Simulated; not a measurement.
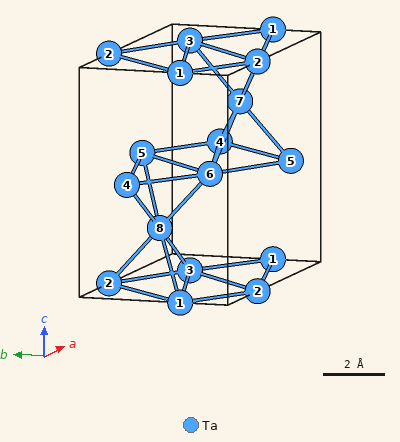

*The input geometry (ball-and-stick view of the cell of the calculation, seen at an oblique angle; atoms are numbered from 1 in the order of the input).*

## Run report: Ta, single-point calculation

Ta (8 atoms in the cell), computed with DFT r2SCAN, scalar-relativistic, plane waves, PAW, no spin polarisation.

The structure derives from a Materials Project entry. Figures and captions count atoms from 1; the log counts them from 0 in places.

### Input
```yaml
crystal:
  lattice:
    - [4.9834880809, 0.0, 0.0]
    - [-2.4917440405, 4.3158272775, 0.0]
    - [0.0, 0.0, 8.20274664]
  atoms:
    - { symbol: Ta, position: [0.0, 0.32081931, 0.0] }
    - { symbol: Ta, position: [0.32081931, 0.0, 0.0] }
    - { symbol: Ta, position: [0.67918069, 0.67918069, 0.0] }
    - { symbol: Ta, position: [0.0, 0.67918069, 0.5] }
    - { symbol: Ta, position: [0.67918069, 0.0, 0.5] }
    - { symbol: Ta, position: [0.32081931, 0.32081931, 0.5] }
    - { symbol: Ta, position: [0.66666667, 0.33333333, 0.75] }
    - { symbol: Ta, position: [0.33333333, 0.66666667, 0.25] }
basis:
  ecutwfc: 500
kpoints:
  mp_grid: { grid: [6, 6, 2] }
hamiltonian:
  xc: r2scan
scf:
  occupations: { method: gaussian, width: 0.1 }
output:
  forces: true
  stress: true
  eigenvalues: true
```

Run on 2 threads of AMD EPYC (Zen 3), 32 GiB of memory available, shared host.

Launch command:
```bash
dft run input.yaml --threads 2 --pin off --max-ram 5120MiB --backend cpu --events-out ev --progress --plain --runs-dir out
```

### Output
```
Engine: dft, x86_64-unknown-linux-gnu
Pseudopotentials: kind: paw
Pseudopotential: Ta, paw, valence charge 13, recommended cutoff 500 eV (meta_gga), Ta.paw
Functional definition: r2SCAN
  parameter k0 = 0.174
  parameter k1 = 0.065
  parameter a1 = 4.9479
  exchange = r2scan_x(k0 = k0, k1 = k1, a1 = a1)
  correlation = r2scan_c
Crystal: 8 atoms, lattice volume = 176.424 Å³
Basis set: ecut = 500 eV, 4475 PW (Γ), exchange–correlation on 160×160×240 points (64 copies of the dense FFT grid, shifted against one another)
Bands: 63, of which v1, the nominal top of the filled ones, is band 52 counted from 1 (51 counted from 0)
Symmetry: 12 space group operations
Space group: P6322 (ITA 182), of the structure as read, at distance tolerance 5.6e-5 Å
k-points: 14 of 72
Non-local potential: Ta, projectors of the file, l = 0: 3, l = 1: 2, l = 2: 2, l = 3: 1
PAW form: soft (Blöchl's): semilocal exchange-correlation on the pseudo side does not see the compensation charge
PAW frozen core: Ta, regenerated for the run's functional (the file was generated under x = pbe(κ = 0.804, μ = 0.2195149727645171), c = pbe(β = 0.06672455060314922))
PAW one-centre angular grid: Ta, 590 points (default); XC on 160 Gauss nodes
Initial density: superposition of atomic densities (neutral atoms: chi_scale 0, normalization atom), corrected by the library's trained network
Initial wavefunctions: pseudopotential atomic-orbital guess
Functional: x = r2scan, c = r2scan; τ floored in thin density (d = 2e-4 eV/Å³)
SCF iter   1: F=—  HF=-79543.141398 eV  |F-HF|=—  |Δ(HF+E_count)|=         —  Δρ=1.09e-2  dr2=3.08e-1  dr2_τ=1.63e-1  ethr=1.77e-3  ⟨swp⟩=7.3  Hψ=3667  notcnv=0
preconditioner: auto → Kerker (q_TF=auto, 2.498 Å⁻¹)  [metal: Δε(μ)=0.072 eV  Ē_g=3.738 eV  σ=0.100 eV  W_gap=0.39  n_scr=36 (ndim 8)  ℏωp=17.7 eV  f_vac=0.000  D(μ)=9.57/eV (n_scr^D=98)]
SCF iter   2: F=—  HF=-79543.241611 eV  |F-HF|=—  |Δ(HF+E_count)|=   1.00e-1  Δρ=6.05e-3  dr2=7.77e-2  dr2_τ=6.36e-3  ethr=2.97e-4  ⟨swp⟩=2.1  Hψ=1372  notcnv=0  defer=30
SCF iter   3: F=—  HF=-79543.244696 eV  |F-HF|=—  |Δ(HF+E_count)|=   3.09e-3  Δρ=2.43e-3  dr2=2.17e-2  dr2_τ=2.75e-3  ethr=7.47e-5  ⟨swp⟩=2.0  Hψ=1094  notcnv=0  defer=30
SCF iter   4: F=—  HF=-79543.243493 eV  |F-HF|=—  |Δ(HF+E_count)|=   1.20e-3  Δρ=7.30e-4  dr2=1.56e-3  dr2_τ=3.92e-5  ethr=2.09e-5  ⟨swp⟩=2.0  Hψ=1109  notcnv=0  defer=30
SCF iter   5: F=—  HF=-79543.243767 eV  |F-HF|=—  |Δ(HF+E_count)|=   2.75e-4  Δρ=3.02e-4  dr2=2.06e-4  dr2_τ=1.36e-5  ethr=1.50e-6  ⟨swp⟩=2.0  Hψ=1121  notcnv=0  defer=30
SCF iter   6: F=—  HF=-79543.243989 eV  |F-HF|=—  |Δ(HF+E_count)|=   2.22e-4  Δρ=9.33e-5  dr2=2.24e-5  dr2_τ=5.00e-7  ethr=1.98e-7  ⟨swp⟩=2.0  Hψ=1121  notcnv=0  defer=30
SCF iter   7: F=—  HF=-79543.244186 eV  |F-HF|=—  |Δ(HF+E_count)|=   1.97e-4  Δρ=2.29e-5  dr2=9.21e-7  dr2_τ=4.41e-8  ethr=2.15e-8  ⟨swp⟩=3.1  Hψ=1353  notcnv=0  defer=46
SCF iter   8: F=-79543.244191 eV  HF=-79543.244191 eV  |F-HF|=2.11e-7  |Δ(HF+E_count)|=   4.77e-6  Δρ=5.61e-6  dr2=4.91e-8  dr2_τ=2.69e-9  ethr=9.62e-11  ⟨swp⟩=11.5  Hψ=4922  notcnv=0
SCF 1 converged in 8 iterations: F = -79543.244191 eV  dr2 = 4.91e-8
  greatest PAW one-centre occupation: 0.998 electrons in one spin orbital (limit 2), on the Ta atom at site 7 (counted from 0), in its partial waves of l = 0
```

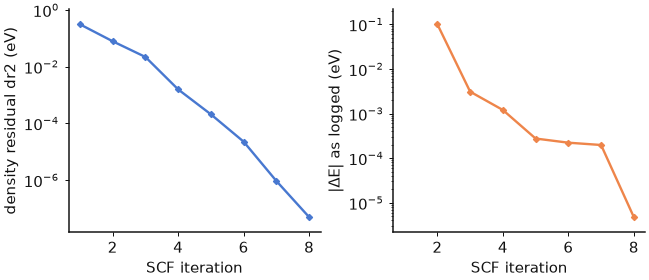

*Convergence of the self-consistent field: density residual dr2 and size of the energy change against the SCF iteration.*

The residual falls at every step.

```
SCF converged after 8 iterations
Free energy (F): -79543.244191 eV
Harris-Foulkes:  -79543.244191 eV  (|F-HF|=2.11e-7)
Internal energy: -79543.194894 eV  (E = F + TS)
E sigma→0 (E₀):  -79543.219543 eV
Entropy (-TS):   -0.049297 eV (-6.162 meV/atom)
Fermi energy:    14.685658 eV
--- Per-component energies (eV) ---
  E_band       = -1354.455756
  E_kinetic    = 2935.918207
  E_local      = -6519.188381  (includes V_loc(G=0)·N_el)
  E_nonlocal   = 131.479969
  E_hartree    = 2370.167222
  E_xc         = -1628.650822
  E_vxc        = -1769.148533  (∫ρ·V_xc dr)
  E_paw        = -67385.718964  (= ΣΔE_a)
  E_vpaw       = -964.898005  (= ΣTr[D̂ρ^β])
  E_aug_tail   = 0.000655  (compensation charges beyond the density's cutoff)
  E_vtau       = 91.048912  (kinetic-family band-sum trace: ∫τ·v_τ [+ j·A + Jᵃ·Aᵃ] dr)
  E_ewald      = -9441.152538
  E_core_change = -6.050242  (= ΣΔE_core)
  E_smearing   = -0.049297  (= −TS)
  E_closure    = -0.000000  (closes the sum)
  Σ components = -79543.244191   (vs F -79543.244191, Δ=0.00e0)
--- Forces (eV/Å), atoms counted from 1 ---
  atom   1  Ta    -0.01775204     0.03074743    -0.00000000
  atom   2  Ta     0.03550408     0.00000000     0.00000000
  atom   3  Ta    -0.01775204    -0.03074743     0.00000000
  atom   4  Ta     0.01775204    -0.03074743     0.00000000
  atom   5  Ta    -0.03550408    -0.00000000     0.00000000
  atom   6  Ta     0.01775204     0.03074743    -0.00000000
  atom   7  Ta    -0.00000000     0.00000000     0.00000000
  atom   8  Ta    -0.00000000    -0.00000000    -0.00000000
  max |Σ_I F_I| component: 9.83e-18 eV/Å
--- Stress (GPa, compression-positive) ---
        4.487456      -0.000000       0.000000
       -0.000000       4.487456      -0.000000
        0.000000      -0.000000       4.421160
  P = ⅓ Tr σ = 4.4654 GPa (44.654 kbar)
--- Band table (eV; the first three rows and the last of 14) ---
  k-point 0: bands = ["-54.6641", "-54.6416", "-54.5173", "-54.5173", "-54.5172", "-54.5172", "-54.0915", "-54.0668", "-21.3669", "-21.0330", "-20.8684", "-20.8616", "-20.8616", "-20.8373", "-20.8373", "-20.7520", "-20.7304", "-20.7304", "-20.6968", "-20.6315", "-20.6315", "-20.6019", "-19.9933", "-19.9933", "-19.9659", "-19.9040", "-19.9040", "-19.8763", "-19.8763", "-19.7013", "-19.7013", "-19.3319", "7.0442", "8.6969", "11.2897", "11.6229", "11.9537", "12.0822", "12.0822", "12.7233", "12.7233", "12.9235", "12.9235", "12.9680", "13.6919", "13.6919", "13.8046", "14.2885", "14.2931", "14.2931", "14.3495", "14.5474", "14.7359", "14.8527", "14.8527", "15.4196", "15.6104", "15.6104", "15.6454", "15.6454", "15.7037", "17.5727", "17.5727"]
  k-point 1: bands = ["-54.6531", "-54.6531", "-54.5173", "-54.5173", "-54.5172", "-54.5172", "-54.0789", "-54.0789", "-21.1941", "-21.1941", "-20.9663", "-20.9663", "-20.8331", "-20.8331", "-20.7683", "-20.7683", "-20.6998", "-20.6998", "-20.6936", "-20.6936", "-20.5506", "-20.5506", "-20.1443", "-20.1443", "-19.9212", "-19.9212", "-19.8266", "-19.8266", "-19.6584", "-19.6584", "-19.5878", "-19.5878", "7.7368", "7.7368", "11.4607", "11.4607", "11.9417", "11.9417", "12.4983", "12.4983", "12.8198", "12.8198", "13.1285", "13.1285", "13.9356", "13.9356", "14.0149", "14.0149", "14.0829", "14.0829", "14.4383", "14.4383", "14.5878", "14.5878", "14.9873", "14.9873", "15.6366", "15.6366", "15.7143", "15.7143", "17.1904", "17.1904", "17.2328"]
  k-point 2: bands = ["-54.6533", "-54.6325", "-54.5247", "-54.5232", "-54.5220", "-54.5207", "-54.0896", "-54.0676", "-21.3713", "-21.1248", "-20.9776", "-20.9098", "-20.8685", "-20.8142", "-20.7897", "-20.7440", "-20.6844", "-20.6490", "-20.6307", "-20.5961", "-20.5305", "-20.4986", "-20.1705", "-20.0674", "-20.0221", "-19.9308", "-19.8930", "-19.8594", "-19.7811", "-19.7315", "-19.6916", "-19.3545", "7.4181", "9.0857", "11.3054", "11.4611", "11.7320", "12.0864", "12.1174", "12.2891", "12.5475", "12.7292", "12.8067", "13.1258", "13.1951", "13.3845", "13.6425", "13.7123", "13.9235", "14.1967", "14.2590", "15.0066", "15.1828", "15.2505", "15.3057", "15.4301", "15.4835", "15.9120", "15.9466", "16.0177", "16.1175", "16.9105", "16.9950"]
  k-point 13: bands = ["-54.5795", "-54.5795", "-54.5625", "-54.5625", "-54.5488", "-54.5488", "-54.0767", "-54.0767", "-21.2067", "-21.2067", "-20.9371", "-20.9371", "-20.8172", "-20.8172", "-20.7875", "-20.7875", "-20.7649", "-20.7649", "-20.6233", "-20.6233", "-20.2563", "-20.2563", "-20.2314", "-20.2314", "-20.0924", "-20.0924", "-19.8377", "-19.8377", "-19.7840", "-19.7840", "-19.5084", "-19.5084", "9.9193", "9.9193", "10.5241", "10.5241", "10.8412", "10.8412", "12.0151", "12.0151", "12.0474", "12.0474", "12.5468", "12.5468", "13.6192", "13.6192", "13.6309", "13.6309", "13.8774", "13.8774", "14.6062", "14.6062", "14.8105", "14.8105", "15.7734", "15.7734", "15.9968", "15.9968", "16.5185", "16.5185", "17.6574", "17.6574", "17.7359"]
```

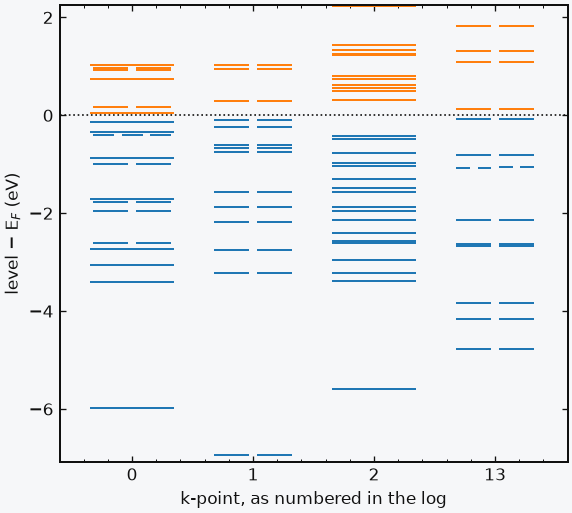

*Kohn–Sham levels near the Fermi level (dotted) at the few k-points that the log prints; levels within 0.02 eV of each other stand side by side.*

The system is metallic on the full mesh.

### Summary

- outcome: converged
- space group (tolerance 0.01 Å): P6₃22 (182)
- electrons treated: 104
- free energy: −79543.2442 eV
- Fermi energy: 14.686 eV
- gap on the k-point mesh: none (metallic)
- pressure: 4.47 GPa
- largest force (length of the vector): 0.036 eV/Å
- wall time: 10 s (CPU time 19 s)
- peak memory: 0.86 GiB

### Remarks

Spin–orbit coupling is left out, which matters for Ta.
